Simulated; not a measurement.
# ZrS2: a two-dimensional strain map

The task, for ZrS2: map the energy over biaxial and axial strain.

Program: an electronic-structure code. Level of theory: DFT PBEsol+D3(BJ), scalar-relativistic, plane waves, PAW. These are calculated values, not measurements.

**1. The starting structure**

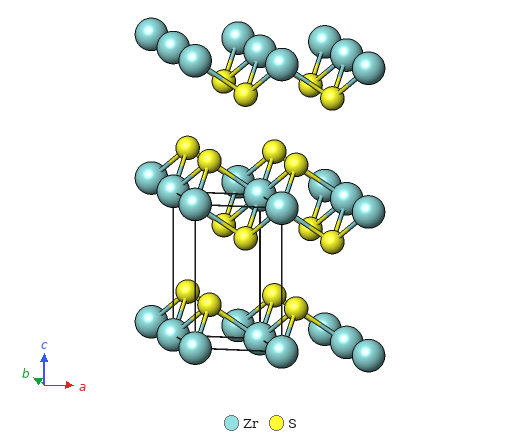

Start, viewed slightly off an axis; zirconium light teal, sulfur yellow. 2×2×2 cells are drawn. Atoms on the faces are drawn again on the opposite ones.

Structure file:

```cif
data_structure
_symmetry_space_group_name_H-M 'P-3m1'
_symmetry_Int_Tables_number 164
_cell_length_a 3.6300
_cell_length_b 3.6300
_cell_length_c 5.8500
_cell_angle_alpha 90.000
_cell_angle_beta 90.000
_cell_angle_gamma 120.000
_cell_volume 66.76
loop_
_atom_site_label
_atom_site_type_symbol
_atom_site_symmetry_multiplicity
_atom_site_Wyckoff_symbol
_atom_site_fract_x
_atom_site_fract_y
_atom_site_fract_z
_atom_site_occupancy
Zr1 Zr 1 a 0.00000 0.00000 0.00000 1
S1 S 2 d 0.33333 0.66667 0.24920 1
```

The cell is taken as given, not relaxed at this level.

**2. The reference cell**

The reference gives a free energy of -5904.1243 eV, pressure -2.80 GPa, largest force 0.061 eV/Å and gap on the mesh 0.72 eV. It was computed beforehand with the settings of the runs below.

**3. The scan: a two-dimensional strain map**

The cell is strained by p along both x and y and by q along z, with fractional coordinates fixed.

**4. p = -0.080, q = -0.080**

Contents of input.yaml:

```yaml
crystal:
  lattice:
    - [3.3395991173, 0.0, 0.0]
    - [-1.6697995587, 2.892177674, 0.0]
    - [0.0, 0.0, 5.382]
  atoms:
    - { symbol: Zr, position: [0.0, 0.0, 0.0] }
    - { symbol: S, position: [0.3333333333, 0.6666666667, 0.2492] }
    - { symbol: S, position: [0.6666666667, 0.3333333333, 0.7508] }
basis:
  ecutwfc: 420
kpoints:
  mp_grid: { grid: [12, 12, 6] }
hamiltonian:
  xc: pbesol
  dispersion: d3bj
scf:
  occupations: { method: gaussian, width: 0.05 }
output:
  forces: true
  stress: true
  eigenvalues: true
```

On the command line:

```bash
$ dft run input.yaml --threads 1 --pin off --max-ram 2560MiB --backend cpu --events-out ev --progress --plain --runs-dir out
```

Log, shortened:

```text
Warning: RAYON_NUM_THREADS=1 ignored (pool sized by the plan → 1); use --threads N
[...]
Pseudopotentials: kind: paw
Pseudopotential: Zr, paw, valence charge 12, recommended cutoff 420 eV (normal), Zr.paw
Pseudopotential: S, paw, valence charge 6, recommended cutoff 420 eV (normal), S.paw
Functional definition: PBEsol
[...]
Crystal: 3 atoms, lattice volume = 51.983 Å³
Basis set: ecut = 420 eV, 1013 PW (Γ), exchange–correlation on 48×48×72 points (8 copies of the dense FFT grid, shifted against one another)
Bands: 16, of which v1, the nominal top of the filled ones, is band 12 counted from 1 (11 counted from 0)
Symmetry: 12 space group operations
Space group: P-3m1 (ITA 164), of the structure as read, at distance tolerance 3.7e-5 Å
[...]
SCF converged after 6 iterations
Free energy (F): -5902.953183 eV
[...]
E sigma→0 (E₀):  -5902.953183 eV
Entropy (-TS):   -0.000000 eV (-0.000 meV/atom)
Fermi energy:    11.088335 eV
[...]
--- Forces (eV/Å), atoms counted from 1 ---
  atom   1  Zr     0.00000000     0.00000000     0.00000000
  atom   2  S      0.00000000    -0.00000000     3.98054661
  atom   3  S     -0.00000000     0.00000000    -3.98054661
[...]
--- Stress (GPa, compression-positive) ---
       37.389093      -0.000000       0.000000
       -0.000000      37.389093      -0.000000
        0.000000      -0.000000      31.469812
  P = ⅓ Tr σ = 35.4160 GPa (354.160 kbar)
--- Band table (eV; the first three rows and the last of 100) ---
  k-point 0: bands = ["-37.1508", "-15.6238", "-15.1725", "-15.1725", "-3.2251", "-0.5978", "4.7857", "7.1410", "7.1410", "10.8667", "10.9570", "10.9570", "12.3468", "12.3468", "13.2657", "16.6818"]
[...]
```

Wall time 1.8 s (1 thread of AMD EPYC 9R45 (Zen 5), shared host); peak memory 0.43 GiB.

**5. Point p = -0.080, q = 0.000**

Changes to input.yaml since step 4:

```diff
@@ -4,3 +4,3 @@
     - [-1.6697995587, 2.892177674, 0.0]
-    - [0.0, 0.0, 5.382]
+    - [0.0, 0.0, 5.85]
   atoms:
```

On the command line:

```bash
$ dft run input.yaml --threads 1 --pin off --max-ram 2560MiB --backend cpu --events-out ev --progress --plain --runs-dir out
```

Log, shortened:

```text
[...]
SCF converged after 6 iterations
Free energy (F): -5903.569906 eV
[...]
E sigma→0 (E₀):  -5903.569790 eV
Entropy (-TS):   -0.000231 eV (-0.077 meV/atom)
Fermi energy:    9.750920 eV
[...]
--- Forces (eV/Å), atoms counted from 1 ---
  atom   1  Zr    -0.00000000     0.00000000     0.00000000
  atom   2  S     -0.00000000     0.00000000     2.04178821
  atom   3  S      0.00000000    -0.00000000    -2.04178821
[...]
--- Stress (GPa, compression-positive) ---
       23.284235       0.000000       0.000000
       -0.000000      23.284235      -0.000000
        0.000000      -0.000000      12.919523
  P = ⅓ Tr σ = 19.8293 GPa (198.293 kbar)
--- Band table (eV; the first three rows and the last of 100) ---
  k-point 0: bands = ["-38.6168", "-16.9871", "-16.5613", "-16.5613", "-4.1150", "-2.1336", "3.9555", "6.5717", "6.5717", "9.1664", "9.7762", "9.7762", "11.2249", "11.2249", "11.3144", "15.0405"]
[...]
```

Run time: 1.8 s. Hardware: 1 thread of AMD EPYC 9R45 (Zen 5), shared host; peak memory 0.44 GiB.

**6. p = -0.080, q = 0.080**

Changes to input.yaml since step 5:

```diff
@@ -4,3 +4,3 @@
     - [-1.6697995587, 2.892177674, 0.0]
-    - [0.0, 0.0, 5.85]
+    - [0.0, 0.0, 6.318]
   atoms:
```

On the command line:

```bash
$ dft run input.yaml --threads 1 --pin off --max-ram 2560MiB --backend cpu --events-out ev --progress --plain --runs-dir out
```

Log, shortened:

```text
Warning: RAYON_NUM_THREADS=1 ignored (pool sized by the plan → 1); use --threads N
[...]
Pseudopotentials: kind: paw
Pseudopotential: Zr, paw, valence charge 12, recommended cutoff 420 eV (normal), Zr.paw
Pseudopotential: S, paw, valence charge 6, recommended cutoff 420 eV (normal), S.paw
Functional definition: PBEsol
[...]
Crystal: 3 atoms, lattice volume = 61.024 Å³
[...]
  atom   3  S     -0.00000000     0.00000000    -0.27321455
[...]
--- Stress (GPa, compression-positive) ---
       13.561248       0.000000      -0.000000
        0.000000      13.561248       0.000000
       -0.000000       0.000000      -2.042515
  P = ⅓ Tr σ = 8.3600 GPa (83.600 kbar)
--- Band table (eV; the first three rows and the last of 100) ---
  k-point 0: bands = ["-39.8949", "-18.1556", "-17.7857", "-17.7857", "-4.8860", "-3.3869", "3.2302", "6.1246", "6.1246", "7.6984", "8.8312", "8.8312", "9.6952", "10.2618", "10.2618", "13.5435"]
[...]
```

Run time: 2 s. Hardware: 1 thread of AMD EPYC 9R45 (Zen 5), shared host; peak memory 0.45 GiB.

**7. At p = 0.000, q = -0.080**

Changes to input.yaml since step 6:

```diff
@@ -2,5 +2,5 @@
   lattice:
-    - [3.3395991173, 0.0, 0.0]
-    - [-1.6697995587, 2.892177674, 0.0]
-    - [0.0, 0.0, 6.318]
+    - [3.6299990406, 0.0, 0.0]
+    - [-1.8149995203, 3.1436713848, 0.0]
+    - [0.0, 0.0, 5.382]
   atoms:
```

On the command line:

```bash
$ dft run input.yaml --threads 1 --pin off --max-ram 2560MiB --backend cpu --events-out ev --progress --plain --runs-dir out
```

Log, shortened:

```text
[...]
SCF converged after 6 iterations
Free energy (F): -5904.042479 eV
[...]
E sigma→0 (E₀):  -5904.042479 eV
Fermi energy:    9.111570 eV
[...]
--- Forces (eV/Å), atoms counted from 1 ---
  atom   1  Zr     0.00000000     0.00000000     0.00000000
  atom   2  S     -0.00000000    -0.00000000     1.19992392
  atom   3  S      0.00000000     0.00000000    -1.19992392
[...]
--- Stress (GPa, compression-positive) ---
        3.695182      -0.000000       0.000000
        0.000000       3.695182       0.000000
        0.000000       0.000000       8.134845
  P = ⅓ Tr σ = 5.1751 GPa (51.751 kbar)
--- Band table (eV; the first three rows and the last of 100) ---
  k-point 0: bands = ["-40.2193", "-18.3986", "-18.2193", "-18.2193", "-4.7993", "-2.7011", "3.4372", "5.0141", "5.0141", "8.2641", "8.2641", "8.7759", "9.8604", "9.8604", "11.1257", "13.6544"]
[...]
```

Wall time 2 s (1 thread of AMD EPYC 9R45 (Zen 5), shared host); peak memory 0.44 GiB.

**8. At p = 0.000, q = 0.080**

Changes to input.yaml since step 7:

```diff
@@ -4,3 +4,3 @@
     - [-1.8149995203, 3.1436713848, 0.0]
-    - [0.0, 0.0, 5.382]
+    - [0.0, 0.0, 6.318]
   atoms:
@@ -22 +22,5 @@
   eigenvalues: true
+  write_density: true
+  write_potential: true
+  elf: true
+  volumetric_format: npy
```

On the command line:

```bash
$ dft run input.yaml --threads 1 --pin off --max-ram 2560MiB --backend cpu --events-out ev --progress --plain --runs-dir out
```

Log:

```text
Warning: RAYON_NUM_THREADS=1 ignored (pool sized by the plan → 1); use --threads N
Engine: dft, x86_64-unknown-linux-gnu
Pseudopotentials: kind: paw
Pseudopotential: Zr, paw, valence charge 12, recommended cutoff 420 eV (normal), Zr.paw
Pseudopotential: S, paw, valence charge 6, recommended cutoff 420 eV (normal), S.paw
Functional definition: PBEsol
  exchange = pbesol_x
  correlation = pbesol_c
Crystal: 3 atoms, lattice volume = 72.098 Å³
Basis set: ecut = 420 eV, 1377 PW (Γ), exchange–correlation on 50×50×90 points (8 copies of the dense FFT grid, shifted against one another)
Bands: 16, of which v1, the nominal top of the filled ones, is band 12 counted from 1 (11 counted from 0)
Symmetry: 12 space group operations
Space group: P-3m1 (ITA 164), of the structure as read, at distance tolerance 4.2e-5 Å
k-points: 100 of 864
Non-local potential: Zr, projectors of the file, l = 0: 3, l = 1: 2, l = 2: 2, l = 3: 2
Non-local potential: S, projectors of the file, l = 0: 2, l = 1: 2, l = 2: 2
PAW form: soft (Blöchl's): semilocal exchange-correlation on the pseudo side does not see the compensation charge
PAW frozen core: Zr, regenerated for the run's functional, and the local potential with it (the file was generated under x = pbe(κ = 0.804, μ = 0.2195149727645171), c = pbe(β = 0.06672455060314922))
PAW frozen core: S, regenerated for the run's functional, and the local potential with it (the file was generated under x = pbe(κ = 0.804, μ = 0.2195149727645171), c = pbe(β = 0.06672455060314922))
PAW one-centre angular grid: Zr, 590 points (default); XC on 64 Gauss nodes
PAW one-centre angular grid: S, 110 points (default); XC on 64 Gauss nodes
Initial density: superposition of atomic densities (neutral atoms: chi_scale 0, normalization atom), corrected by the library's trained network
Initial wavefunctions: pseudopotential atomic-orbital guess
Functional: x = pbesol(κ = 0.804, μ = 0.12345679012345678), c = pbesol(β = 0.046)
SCF iter   1: F=—  HF=-5903.884768 eV  |F-HF|=—  |Δ(HF+E_count)|=         —  Δρ=5.15e-3  dr2=4.56e-2  ethr=1.77e-3  ⟨swp⟩=5.5  Hψ=8809  notcnv=0
preconditioner: auto → Resta (q_TF=auto, 2.271 Å⁻¹)  ε∞=6.5  [insulator: Δε(μ)=0.421 eV  Ē_g=7.457 eV  σ=0.050 eV  W_gap=1.00  n_scr=22 (ndim 8)  ℏωp=17.5 eV  f_vac=0.027  D(μ)=0.00/eV (n_scr^D=0)  ε∞_Penn≈6.5]
SCF iter   2: F=—  HF=-5903.876878 eV  |F-HF|=—  |Δ(HF+E_count)|=   7.89e-3  Δρ=1.58e-3  dr2=1.79e-3  ethr=1.90e-4  ⟨swp⟩=2.0  Hψ=2603  notcnv=0
SCF iter   3: F=—  HF=-5903.876681 eV  |F-HF|=—  |Δ(HF+E_count)|=   1.96e-4  Δρ=9.06e-4  dr2=6.22e-4  ethr=7.45e-6  ⟨swp⟩=2.4  Hψ=2489  notcnv=0
SCF iter   4: F=—  HF=-5903.876665 eV  |F-HF|=—  |Δ(HF+E_count)|=   1.68e-5  Δρ=1.30e-4  dr2=1.08e-5  ethr=2.59e-6  ⟨swp⟩=2.9  Hψ=2984  notcnv=0
SCF iter   5: F=—  HF=-5903.876677 eV  |F-HF|=—  |Δ(HF+E_count)|=   1.28e-5  Δρ=2.75e-5  dr2=9.19e-7  ethr=4.50e-8  ⟨swp⟩=2.3  Hψ=2325  notcnv=0
SCF iter   6: F=—  HF=-5903.876679 eV  |F-HF|=—  |Δ(HF+E_count)|=   1.34e-6  Δρ=8.67e-6  dr2=1.20e-7  ethr=4.17e-10  ⟨swp⟩=10.0  Hψ=11520  notcnv=0
SCF iter   7: F=-5903.876679 eV  HF=-5903.876679 eV  |F-HF|=6.92e-9  |Δ(HF+E_count)|=   1.50e-7  Δρ=1.88e-6  dr2=4.14e-9  ethr=4.17e-10  ⟨swp⟩=8.8  Hψ=9783  notcnv=0
SCF 1 converged in 7 iterations: F = -5903.876679 eV  dr2 = 4.14e-9
SCF converged after 7 iterations
Free energy (F): -5903.876679 eV
Harris-Foulkes:  -5903.876679 eV  (|F-HF|=6.92e-9)
Internal energy: -5903.876679 eV  (E = F + TS)
E sigma→0 (E₀):  -5903.876679 eV
Fermi energy:    6.596522 eV
--- Per-component energies (eV) ---
  E_band       = -182.252246
  E_kinetic    = 541.614958
  E_local      = -1378.746586  (includes V_loc(G=0)·N_el)
  E_nonlocal   = 136.614718
  E_hartree    = 486.112425
  E_xc         = -351.618525
  E_vxc        = -363.557767  (∫ρ·V_xc dr)
  E_paw        = -4067.513858  (= ΣΔE_a)
  E_vpaw       = -90.402504  (= ΣTr[D̂ρ^β])
  E_aug_tail   = 0.000026  (compensation charges beyond the density's cutoff)
  E_ewald      = -1269.736769
  E_disp       = -0.892687  (pairwise vdW)
  E_core_change = 0.289619  (= ΣΔE_core)
  E_smearing   = -0.000000  (= −TS)
  E_closure    = 0.000000  (closes the sum)
  Σ components = -5903.876679   (vs F -5903.876679, Δ=0.00e0)
--- Forces (eV/Å), atoms counted from 1 ---
  atom   1  Zr    -0.00000000     0.00000000     0.00000000
  atom   2  S      0.00000000    -0.00000000    -1.26844035
  atom   3  S     -0.00000000     0.00000000     1.26844035
  max |Σ_I F_I| component: 1.31e-31 eV/Å
--- Stress (GPa, compression-positive) ---
       -6.580639       0.000000       0.000000
        0.000000      -6.580639       0.000000
        0.000000       0.000000     -11.737122
  P = ⅓ Tr σ = -8.2995 GPa (-82.995 kbar)
--- Band table (eV; the first three rows and the last of 100) ---
  k-point 0: bands = ["-42.7116", "-20.7581", "-20.6219", "-20.6219", "-6.1990", "-5.0249", "1.9603", "4.0065", "4.0065", "6.0046", "6.3452", "6.3452", "7.8742", "7.8742", "8.0847", "10.7829"]
  k-point 1: bands = ["-42.7116", "-20.7582", "-20.6219", "-20.6219", "-6.1582", "-5.0878", "2.1202", "4.0134", "4.0134", "5.6089", "6.3211", "6.3211", "7.8695", "7.8695", "8.2684", "10.8406"]
  k-point 2: bands = ["-42.7116", "-20.7583", "-20.6219", "-20.6219", "-6.0601", "-5.2290", "2.5223", "4.0274", "4.0274", "4.8681", "6.2735", "6.2735", "7.8600", "7.8600", "8.4948", "10.9590"]
  k-point 99: bands = ["-42.6881", "-20.8063", "-20.8063", "-20.6918", "-4.9610", "-4.9610", "2.9689", "2.9689", "3.2642", "4.2837", "4.3641", "4.3641", "8.8167", "8.8898", "8.8898", "11.6477"]
```

Wall time 3.5 s (1 thread of AMD EPYC 9R45 (Zen 5), shared host); peak memory 0.46 GiB.

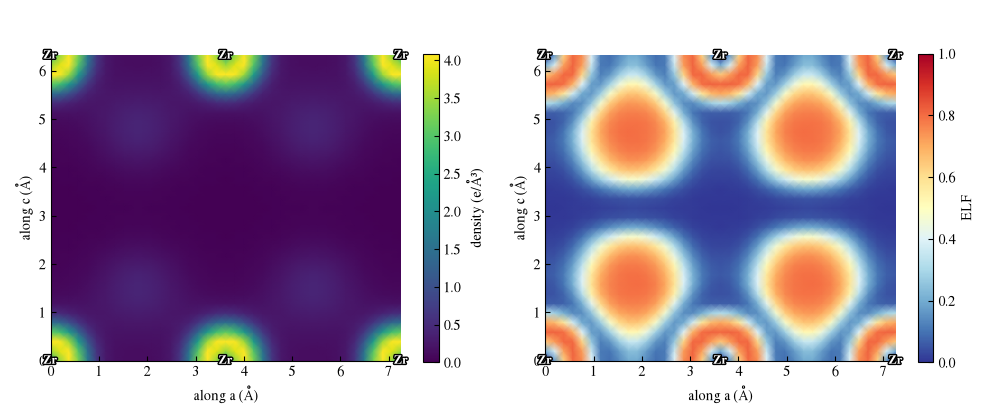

Density (left) and ELF (right) in a lattice plane of the grid's cell (edges 3.63 and 6.32 Å, at 0.000 of the third edge), which holds Zr. Only atoms in the plane are labelled. Both are smooth fields of the valence electrons: close to the nuclei they are not physical.

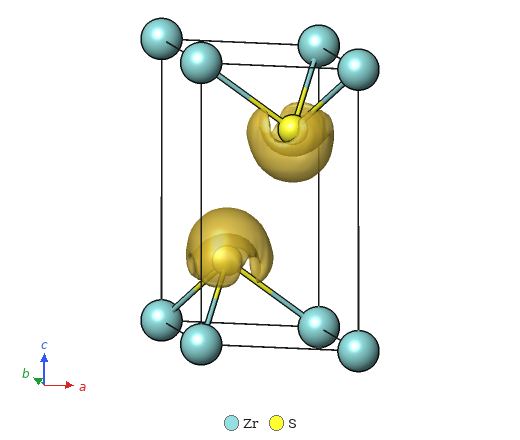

Surface of ELF = 0.85, drawn in one cell.

Outside the cores ELF peaks at 0.91 beside S, off the lines to its neighbours, 0.8 Å from S.

**9. At p = 0.080, q = -0.080**

Changes to input.yaml since step 8:

```diff
@@ -2,5 +2,5 @@
   lattice:
-    - [3.6299990406, 0.0, 0.0]
-    - [-1.8149995203, 3.1436713848, 0.0]
-    - [0.0, 0.0, 6.318]
+    - [3.9203989638, 0.0, 0.0]
+    - [-1.9601994819, 3.3951650956, 0.0]
+    - [0.0, 0.0, 5.382]
   atoms:
```

On the command line:

```bash
$ dft run input.yaml --threads 1 --pin off --max-ram 2560MiB --backend cpu --events-out ev --progress --plain --runs-dir out
```

Log, shortened:

```text
[...]
SCF converged after 6 iterations
Free energy (F): -5903.662284 eV
[...]
E sigma→0 (E₀):  -5903.662284 eV
Fermi energy:    7.374619 eV
[...]
--- Forces (eV/Å), atoms counted from 1 ---
  atom   1  Zr    -0.00000000     0.00000000     0.00000000
  atom   2  S     -0.00000000     0.00000000    -0.42585346
  atom   3  S      0.00000000    -0.00000000     0.42585346
[...]
--- Stress (GPa, compression-positive) ---
      -13.358645       0.000000       0.000000
        0.000000     -13.358645      -0.000000
        0.000000      -0.000000      -2.808686
  P = ⅓ Tr σ = -9.8420 GPa (-98.420 kbar)
--- Band table (eV; the first three rows and the last of 100) ---
  k-point 0: bands = ["-42.7944", "-20.8392", "-20.7139", "-20.7139", "-5.9924", "-4.3069", "2.4368", "3.4365", "3.4365", "6.2127", "6.2127", "7.0311", "7.8385", "7.8385", "8.9496", "11.1306"]
[...]
```

Run time: 2.9 s. Hardware: 1 thread of AMD EPYC 9R45 (Zen 5), shared host; peak memory 0.46 GiB.

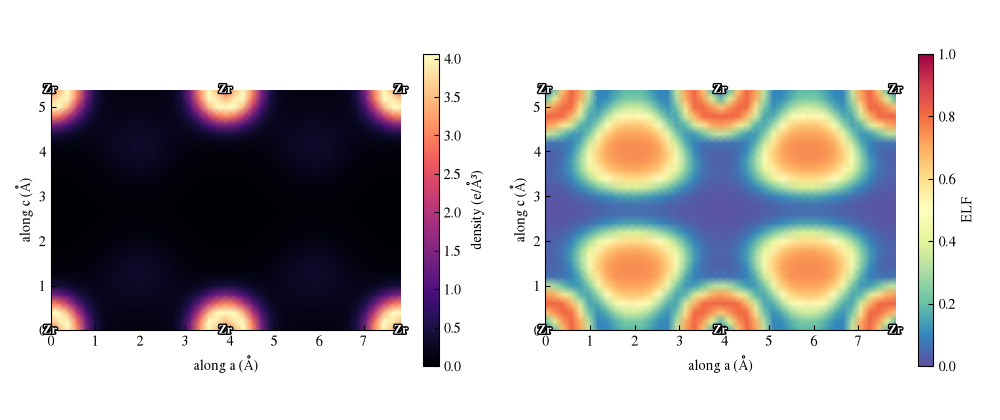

Density (left) and ELF (right) in a lattice plane of the grid's cell (edges 3.92 and 5.38 Å, at 0.000 of the third edge), which holds Zr. Only atoms in the plane are labelled. Both are smooth fields of the valence electrons: close to the nuclei they are not physical.

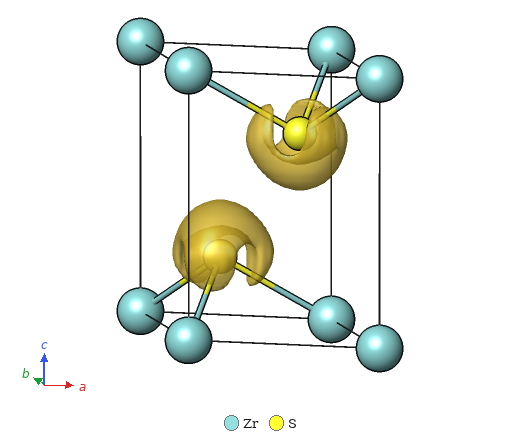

Surface of ELF = 0.85, drawn in one cell.

Maxima of ELF outside the ion cores: 0.91 beside S, off the lines to its neighbours, 0.9 Å from S.

**10. At p = 0.080, q = 0.000**

Changes to input.yaml since step 9:

```diff
@@ -4,3 +4,3 @@
     - [-1.9601994819, 3.3951650956, 0.0]
-    - [0.0, 0.0, 5.382]
+    - [0.0, 0.0, 5.85]
   atoms:
@@ -22,5 +22 @@
   eigenvalues: true
-  write_density: true
-  write_potential: true
-  elf: true
-  volumetric_format: npy
```

On the command line:

```bash
$ dft run input.yaml --threads 1 --pin off --max-ram 2560MiB --backend cpu --events-out ev --progress --plain --runs-dir out
```

Log, shortened:

```text
[...]
SCF converged after 7 iterations
Free energy (F): -5903.424607 eV
[...]
E sigma→0 (E₀):  -5903.424607 eV
Fermi energy:    6.142372 eV
[...]
--- Forces (eV/Å), atoms counted from 1 ---
  atom   1  Zr    -0.00000000    -0.00000000     0.00000000
  atom   2  S      0.00000000     0.00000000    -1.23991770
  atom   3  S     -0.00000000    -0.00000000     1.23991770
[...]
--- Stress (GPa, compression-positive) ---
      -15.600072       0.000000       0.000000
        0.000000     -15.600072      -0.000000
        0.000000      -0.000000      -9.188134
  P = ⅓ Tr σ = -13.4628 GPa (-134.628 kbar)
--- Band table (eV; the first three rows and the last of 100) ---
  k-point 0: bands = ["-43.9871", "-21.9836", "-21.8772", "-21.8772", "-6.6642", "-5.4160", "1.6761", "2.8825", "2.8825", "5.2483", "5.2483", "5.7426", "6.8329", "6.8329", "7.6342", "9.7614"]
[...]
```

Wall time 2.5 s (1 thread of AMD EPYC 9R45 (Zen 5), shared host); peak memory 0.47 GiB.

(Continued in part 2 of 3.)
